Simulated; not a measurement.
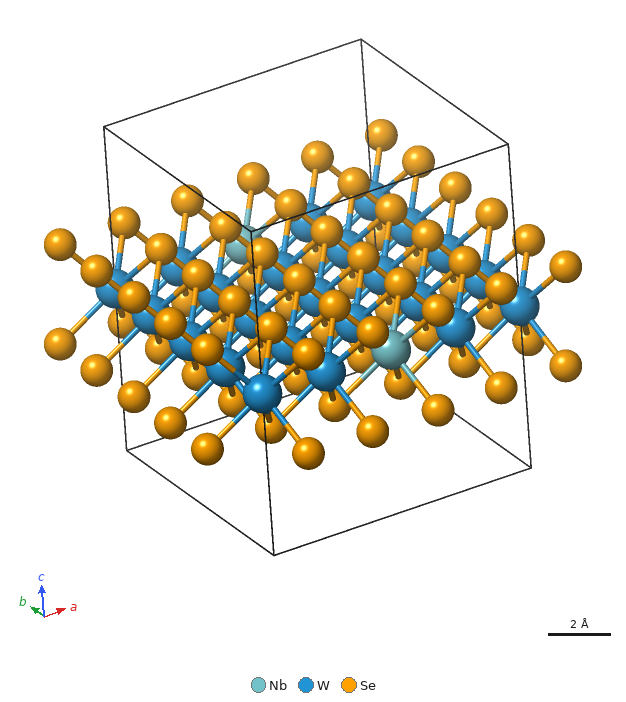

**Figure 1.** The structure as given in the input (ball-and-stick view of the cell of the calculation, with the vacuum cut short, seen slightly off an axis; bonded neighbours outside the cell are drawn too). An atom can appear more than once, as a periodic image.

**NbW$_{15}$Se$_{32}$: single-point calculation (part 1 of 2)**

NbW$_{15}$Se$_{32}$ (defect cell, 48 atoms in the cell), computed with DFT PBE, scalar-relativistic, plane waves, PAW, spin-polarised.

The structure derives from a Materials Project entry.

Input file
```yaml
crystal:
  lattice:
    - [-6.635875, 11.493672, 1.0e-06]
    - [6.635876, 11.493672, 2.0e-06]
    - [1.658969, 2.873418, -16.658142]
  atoms:
    - { symbol: Nb, position: [0.50005121, 1.90833e-05, 8.07967e-05], spin: 0.1 }
    - { symbol: W, position: [0.5007135389, 0.2513260934, 4.76206e-05] }
    - { symbol: W, position: [0.7513509838, 0.0006684892, 5.13088e-05] }
    - { symbol: W, position: [9.06657e-05, -3.94216e-05, 4.1499e-05] }
    - { symbol: W, position: [-0.0002795545, 0.2501573694, 4.0475e-05] }
    - { symbol: W, position: [8.54977e-05, 0.5000449824, 5.37823e-05] }
    - { symbol: W, position: [-0.0010568457, 0.7505882432, 5.58129e-05] }
    - { symbol: W, position: [0.2480924556, 0.0006962061, 4.33285e-05] }
    - { symbol: W, position: [0.2480913855, 0.2513087239, 5.09043e-05] }
    - { symbol: W, position: [0.2506027895, 0.4989108556, 4.89044e-05] }
    - { symbol: W, position: [0.4999752262, 0.5000587012, 4.81172e-05] }
    - { symbol: W, position: [0.5006752365, 0.7480907988, 5.97547e-05] }
    - { symbol: W, position: [0.7502297863, 0.2501476593, 4.35351e-05] }
    - { symbol: W, position: [0.750212783, 0.499695956, 5.3266e-05] }
    - { symbol: W, position: [0.7513483889, 0.7481159301, 7.13631e-05] }
    - { symbol: W, position: [0.2505890109, 0.750610634, 4.25014e-05] }
    - { symbol: Se, position: [0.8341096909, 0.1087595595, 0.8994071691] }
    - { symbol: Se, position: [0.3297237925, 0.1104371029, 0.8990707746], spin: 0.2 }
    - { symbol: Se, position: [0.3336417325, 0.3579637361, 0.8995699946] }
    - { symbol: Se, position: [0.3331948728, 0.6085408124, 0.8997365619] }
    - { symbol: Se, position: [0.585214484, 0.1104334639, 0.8990712633], spin: 0.2 }
    - { symbol: Se, position: [0.5836615034, 0.3592291476, 0.8994096787] }
    - { symbol: Se, position: [0.8333728412, 0.3585158595, 0.8994295411] }
    - { symbol: Se, position: [0.8340872386, 0.6075455098, 0.8994431236] }
    - { symbol: Se, position: [0.8328668666, 0.858744654, 0.8995607969] }
    - { symbol: Se, position: [0.0823985094, 0.1087720694, 0.8993967364] }
    - { symbol: Se, position: [0.0823818422, 0.3592293732, 0.8994159443] }
    - { symbol: Se, position: [0.0834639516, 0.6085308945, 0.8997485914] }
    - { symbol: Se, position: [0.0834616738, 0.8582771178, 0.899728409] }
    - { symbol: Se, position: [0.33364603, 0.8587537068, 0.8995548299] }
    - { symbol: Se, position: [0.5836508601, 0.6075371493, 0.8994279825] }
    - { symbol: Se, position: [0.5852097473, 0.8549511446, 0.8990939709], spin: 0.2 }
    - { symbol: Se, position: [0.8341235705, 0.0584458068, 0.1006802137] }
    - { symbol: Se, position: [0.3296757938, 0.0599481773, 0.1010442712], spin: 0.2 }
    - { symbol: Se, position: [0.3336446157, 0.3077245693, 0.1005261091] }
    - { symbol: Se, position: [0.3331892718, 0.5583901581, 0.1003507576] }
    - { symbol: Se, position: [0.5852374826, 0.059956546, 0.1010429399], spin: 0.2 }
    - { symbol: Se, position: [0.5836631788, 0.3089179239, 0.1006802909] }
    - { symbol: Se, position: [0.8333817529, 0.3081951571, 0.1006572075] }
    - { symbol: Se, position: [0.8340932297, 0.5572127829, 0.100679809] }
    - { symbol: Se, position: [0.832879904, 0.8085028852, 0.1005613031] }
    - { symbol: Se, position: [0.0823984189, 0.0584510434, 0.1006764555] }
    - { symbol: Se, position: [0.0823886833, 0.3088954591, 0.1006783541] }
    - { symbol: Se, position: [0.0834753879, 0.5583679909, 0.1003612644] }
    - { symbol: Se, position: [0.0834732079, 0.8081214839, 0.1003614762] }
    - { symbol: Se, position: [0.3336255462, 0.8085115757, 0.1005396911] }
    - { symbol: Se, position: [0.5836494605, 0.5572058861, 0.1006771107] }
    - { symbol: Se, position: [0.5852108291, 0.8044242769, 0.1010597323], spin: 0.2 }
magnetization:
  spin_polarized: true
basis:
  ecutwfc: 420
  fft_grid_basis: typed
kpoints:
  mp_grid: { grid: [1, 1, 1] }
hamiltonian:
  xc: pbe
  pseudopotentials: { kind: paw }
scf:
  occupations: { method: gaussian, width: 0.05 }
output:
  forces: true
  stress: false
  eigenvalues: true
  bader: true
  write_density: true
  volumetric_format: npy
  populations: true
```

Machine: 8 threads of Arm Neoverse V2, 24 GiB of memory available, shared host.

Run as:
```bash
dft run input.yaml --threads 8 --pin off --max-ram 16384MiB --backend cpu --events-out ev --progress --plain --runs-dir out
```

What the program printed
```
Engine: dft, aarch64-unknown-linux-gnu
Pseudopotentials: kind: paw
Pseudopotential: Nb, paw, valence charge 13, recommended cutoff 420 eV (normal), Nb.paw
Pseudopotential: W, paw, valence charge 14, recommended cutoff 420 eV (normal), W.paw
Pseudopotential: Se, paw, valence charge 16, recommended cutoff 420 eV (normal), Se.paw
Functional definition: PBE
  parameter kappa = 0.804
  parameter beta = 0.06672455060314922
  exchange = pbe_x(kappa = kappa, mu = beta*pi^2/3)
  correlation = pbe_c(beta = beta)
Crystal: 48 atoms, lattice volume = 2541.052 Å³
Basis set: ecut = 420 eV, 49711 PW (Γ), exchange–correlation on 180×180×240 points (8 copies of the dense FFT grid, shifted against one another)
Bands: 442, of which v1, the nominal top of the filled ones, is band 368 counted from 1 (367 counted from 0)
Symmetry: 1 space group operations
Space group: P1 (ITA 1), of the structure as read, at distance tolerance 1.4e-4 Å
Magnetic group: BNS 1.1 (UNI 1), of the structure as read, at distance tolerance 1.4e-4 Å
k-points: 1
Non-local potential: Nb, projectors of the file, l = 0: 3, l = 1: 2, l = 2: 2, l = 3: 1
Non-local potential: W, projectors of the file, l = 0: 3, l = 1: 2, l = 2: 2, l = 3: 1
Non-local potential: Se, projectors of the file, l = 0: 2, l = 1: 2, l = 2: 3, l = 3: 1
PAW form: soft (Blöchl's): semilocal exchange-correlation on the pseudo side does not see the compensation charge
PAW one-centre angular grid: Nb, 590 points (default); XC on 64 Gauss nodes
PAW one-centre angular grid: W, 590 points (default); XC on 64 Gauss nodes
PAW one-centre angular grid: Se, 590 points (default); XC on 64 Gauss nodes
Initial density: superposition of atomic densities (neutral atoms: chi_scale 0, normalization atom)
Starting moments: Σ|m| = 1.3 μB on 7 of 48 sites
Initial wavefunctions: pseudopotential atomic-orbital guess
Functional: x = pbe(κ = 0.804, μ = 0.2195149727645171), c = pbe(β = 0.06672455060314922)
iter 1 solved again at ethr=2.61e-3 eV; its pass at ethr=3.10e-3 eV (dr2=1.92e1 eV) is discarded
SCF iter   1: F=—  HF=-335365.158298 eV  |F-HF|=—  |Δ(HF+E_count)|=         —  Δρ=1.05e-2 (↑1.05e-2 ↓1.05e-2)  dr2=1.93e1  dr2_m=2.96e-2  M=0.262 μB ∫|m|=0.301 μB  β_m=0.30  ethr=2.61e-3  ⟨swp⟩=2.0  Hψ=4426  notcnv=0
Mixer restart at iter 1: flushing history
preconditioner: auto → LDOS  [metal: Δε(μ)=0.024 eV  Ē_g=8.732 eV  σ=0.050 eV  W_gap=0.26  n_scr=456 (ndim 8)  ℏωp=12.5 eV  f_vac=0.592  D(μ)=21.34/eV (n_scr^D=86)]
spin=Collinear: LDOS preconditioning applied to the charge; magnetization (m = ρ↑ − ρ↓) channel mixes plain (no charge-response kernel on spin).
SCF iter   2: F=—  HF=-335363.079205 eV  |F-HF|=—  |Δ(HF+E_count)|=    2.08e0  Δρ=6.82e-3 (↑6.82e-3 ↓6.80e-3)  dr2=6.56e0  dr2_m=1.52e-2  M=0.285 μB ∫|m|=0.318 μB  β_m=0.48  ethr=2.61e-3  ⟨swp⟩=3.0  Hψ=1232  notcnv=0
SCF iter   3: F=—  HF=-335363.250982 eV  |F-HF|=—  |Δ(HF+E_count)|=   1.72e-1  Δρ=2.07e-3 (↑2.07e-3 ↓1.99e-3)  dr2=4.65e-1  dr2_m=2.04e-3  M=0.339 μB ∫|m|=0.431 μB  β_m=0.60  ethr=8.92e-4  ⟨swp⟩=4.0  Hψ=1618  notcnv=0  defer=63
SCF iter   4: F=—  HF=-335363.362423 eV  |F-HF|=—  |Δ(HF+E_count)|=   1.11e-1  Δρ=6.36e-4 (↑6.36e-4 ↓6.17e-4)  dr2=7.30e-2  dr2_m=1.91e-4  M=0.401 μB ∫|m|=0.448 μB  β_m=0.69  ethr=6.32e-5  ⟨swp⟩=2.0  Hψ=1194  notcnv=0  defer=124
SCF iter   5: F=—  HF=-335363.364162 eV  |F-HF|=—  |Δ(HF+E_count)|=   1.74e-3  Δρ=2.94e-4 (↑2.94e-4 ↓2.86e-4)  dr2=1.68e-2  dr2_m=1.66e-4  M=0.467 μB ∫|m|=0.526 μB  β_m=0.70  ethr=9.93e-6  ⟨swp⟩=2.0  Hψ=1175  notcnv=0  defer=126
SCF iter   6: F=—  HF=-335363.363343 eV  |F-HF|=—  |Δ(HF+E_count)|=   8.18e-4  Δρ=1.29e-4 (↑1.29e-4 ↓1.05e-4)  dr2=1.73e-3  dr2_m=1.34e-4  M=0.529 μB ∫|m|=0.602 μB  β_m=0.76  ethr=2.29e-6  ⟨swp⟩=2.0  Hψ=1155  notcnv=0  defer=126
SCF iter   7: F=—  HF=-335363.363594 eV  |F-HF|=—  |Δ(HF+E_count)|=   2.51e-4  Δρ=7.81e-5 (↑6.89e-5 ↓7.81e-5)  dr2=2.16e-4  dr2_m=9.65e-5  M=0.585 μB ∫|m|=0.671 μB  β_m=0.80  ethr=2.35e-7  ⟨swp⟩=2.0  Hψ=1590  notcnv=0  defer=126
SCF iter   8: F=—  HF=-335363.363812 eV  |F-HF|=—  |Δ(HF+E_count)|=   2.17e-4  Δρ=6.01e-5 (↑5.29e-5 ↓6.01e-5)  dr2=8.06e-5  dr2_m=6.93e-5  M=0.633 μB ∫|m|=0.731 μB  β_m=0.90  ethr=2.94e-8  ⟨swp⟩=3.0  Hψ=1664  notcnv=0  defer=126
SCF iter   9: F=—  HF=-335363.363958 eV  |F-HF|=—  |Δ(HF+E_count)|=   1.46e-4  Δρ=4.22e-5 (↑3.80e-5 ↓4.22e-5)  dr2=3.61e-5  dr2_m=3.45e-5  M=0.682 μB ∫|m|=0.792 μB  β_m=0.95  ethr=1.10e-8  ⟨swp⟩=3.0  Hψ=1817  notcnv=0  defer=126
SCF iter  10: F=—  HF=-335363.364029 eV  |F-HF|=—  |Δ(HF+E_count)|=   7.16e-5  Δρ=2.76e-5 (↑2.50e-5 ↓2.76e-5)  dr2=2.33e-5  dr2_m=1.39e-5  M=0.713 μB ∫|m|=0.833 μB  β_m=0.98  ethr=4.91e-9  ⟨swp⟩=3.0  Hψ=1890  notcnv=0  defer=126
SCF iter  11: F=—  HF=-335363.364072 eV  |F-HF|=—  |Δ(HF+E_count)|=   4.31e-5  Δρ=8.54e-6 (↑8.34e-6 ↓8.54e-6)  dr2=1.65e-5  dr2_m=6.51e-8  M=0.754 μB ∫|m|=0.889 μB  β_m=0.77  ethr=3.17e-9  ⟨swp⟩=3.0  Hψ=1914  notcnv=0  defer=126
SCF iter  12: F=—  HF=-335363.364068 eV  |F-HF|=—  |Δ(HF+E_count)|=   4.01e-6  Δρ=2.93e-6 (↑2.62e-6 ↓2.93e-6)  dr2=5.42e-7  dr2_m=1.22e-7  M=0.757 μB ∫|m|=0.893 μB  β_m=0.78  ethr=2.24e-9  ⟨swp⟩=2.5  Hψ=1589  notcnv=0  defer=126
SCF iter  13: F=—  HF=-335363.364069 eV  |F-HF|=—  |Δ(HF+E_count)|=   5.40e-7  Δρ=1.00e-6 (↑9.43e-7 ↓1.00e-6)  dr2=9.02e-8  dr2_m=1.33e-8  M=0.754 μB ∫|m|=0.888 μB  β_m=0.77  ethr=7.37e-11  ⟨swp⟩=3.0  Hψ=1877  notcnv=0  defer=126
SCF iter  14: F=—  HF=-335363.364069 eV  |F-HF|=—  |Δ(HF+E_count)|=   1.04e-7  Δρ=3.62e-7 (↑2.82e-7 ↓3.62e-7)  dr2=1.86e-8  dr2_m=8.49e-10  M=0.755 μB ∫|m|=0.890 μB  β_m=0.68  ethr=1.23e-11  ⟨swp⟩=2.5  Hψ=1592  notcnv=0  defer=126
SCF iter  15: F=-335363.364069 eV  HF=-335363.364069 eV  |F-HF|=2.33e-10  |Δ(HF+E_count)|=   3.96e-9  Δρ=1.58e-7 (↑1.58e-7 ↓1.46e-7)  dr2=2.63e-9  dr2_m=2.96e-10  M=0.755 μB ∫|m|=0.890 μB  ethr=2.53e-12  ⟨swp⟩=12.0  Hψ=4126  notcnv=0
SCF 1 converged in 15 iterations: F = -335363.364069 eV  dr2 = 2.63e-9
  greatest PAW one-centre occupation: 1.000 electrons in one spin orbital (limit 2), on the Se atom at site 41 (counted from 0), in its partial waves of l = 2
```

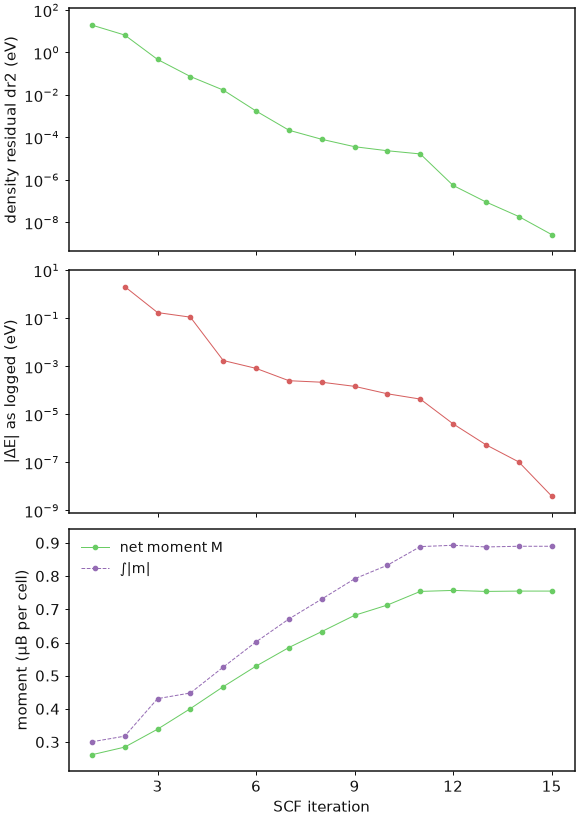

**Figure 2.** Convergence of the self-consistent field: density residual dr2, size of the energy change and magnetic moment against the SCF iteration. The residual falls at every step. The net moment goes from 0.3 to 0.8 μB per cell.

```
SCF converged after 15 iterations
Magnetization: 0.7547 μB (367.8774 up, 367.1226 down)
Absolute magnetization: 0.8932 μB (∫|ρ↑−ρ↓|, with the PAW one-centre terms)
Spin contamination: 0.0030 ħ² per cell (⟨S²⟩ above its minimum at these occupations)
Per-site moments (μB) at R_I (Å): [(0.10486895630770601, 1.0646928216504585), (0.030249054922849634, 1.046581096492237), (0.029677900340024002, 1.046595384862624), (0.0088181908536017, 1.0475186031088233), (0.013255194232431206, 1.0487898673960054), (0.008777427362717144, 1.0475552468509672), (0.02006459645684557, 1.0473030249713506), (0.02990978934772071, 1.0465680374359796), (0.030212460610557004, 1.046573205927121), (0.01998665366810484, 1.0471892591565715), (0.008768312314354378, 1.0475691487124146), (0.02999956553326404, 1.0466244637558517), (0.013381783592154573, 1.0488264814059336), (0.01350429763019267, 1.04877166153869), (0.029715049930959764, 1.0466591457831094), (0.020007534376002816, 1.0472610269993055), (0.0008695420734228199, 1.0465992616391446), (0.0028217397305032883, 1.0496765330490911), (0.000964976875689822, 1.047196355501525), (0.0015819518052988325, 1.0489861878158206), (0.002789491678854507, 1.0497310536704136), (0.0008705985231755976, 1.046581096492237), (-0.00040207702226417155, 1.0487953805787666), (0.0008719761378892723, 1.0466649894807016), (0.0009448892752238796, 1.0473030249713506), (0.000867349488974717, 1.0466288541255342), (0.0008675193783775629, 1.0466316062184844), (0.0015766297664682512, 1.0489850451655591), (0.0015775921638501527, 1.0489265258146785), (0.000956017958179506, 1.0472764978014586), (0.0008732880549495606, 1.0466244637558517), (0.0027682929529599725, 1.0497435222586284), (0.0008691820355220336, 1.046595384862624), (0.002829946421114718, 1.0496617424115278), (0.0009656263685122034, 1.0471892591565715), (0.0015828906537809597, 1.0489659540601672), (0.002805451849523592, 1.0497198222574344), (0.0008696954703201735, 1.0465858630468436), (-0.00040086273908473014, 1.04877166153869), (0.0008712111630028324, 1.0466591457831094), (0.0009449450588225601, 1.0473040143768644), (0.0008663664122906704, 1.0465680374359796), (0.0008660393443406648, 1.046573205927121), (0.001577024593569072, 1.0490013304444195), (0.0015772263422809578, 1.0489483516297824), (0.0009564482647563822, 1.0472610269993055), (0.0008721379155942649, 1.0466266779558744), (0.00277032047005082, 1.049777281211747)]
Free energy (F): -335363.364069 eV
Harris-Foulkes:  -335363.364069 eV  (|F-HF|=2.33e-10)
Internal energy: -335363.349315 eV  (E = F + TS)
E sigma→0 (E₀):  -335363.356692 eV
Entropy (-TS):   -0.014755 eV (-0.307 meV/atom)
Fermi energy:    1.482790 eV
--- Per-component energies (eV) ---
  E_band       = -21395.181818
  E_kinetic    = 10954.265650
  E_local      = -509283.229735  (includes V_loc(G=0)·N_el)
  E_nonlocal   = -18920.430165
  E_hartree    = 248895.505225
  E_xc         = -7522.270577
  E_vxc        = -6947.647643  (∫ρ·V_xc dr)
  E_paw        = -192679.185755  (= ΣΔE_a)
  E_vpaw       = 5010.857848  (= ΣTr[D̂ρ^β])
  E_aug_tail   = -0.019845  (compensation charges beyond the density's cutoff)
  E_ewald      = 133192.015887
  E_smearing   = -0.014755  (= −TS)
  E_closure    = 0.000000  (closes the sum)
  Σ components = -335363.364069   (vs F -335363.364069, Δ=0.00e0)
```

The run behind this (48 atoms in its input) needed 2.1 min (wall time) on 8 threads of Arm Neoverse V2. The machine was shared, so the time is rough. The program was a development build.
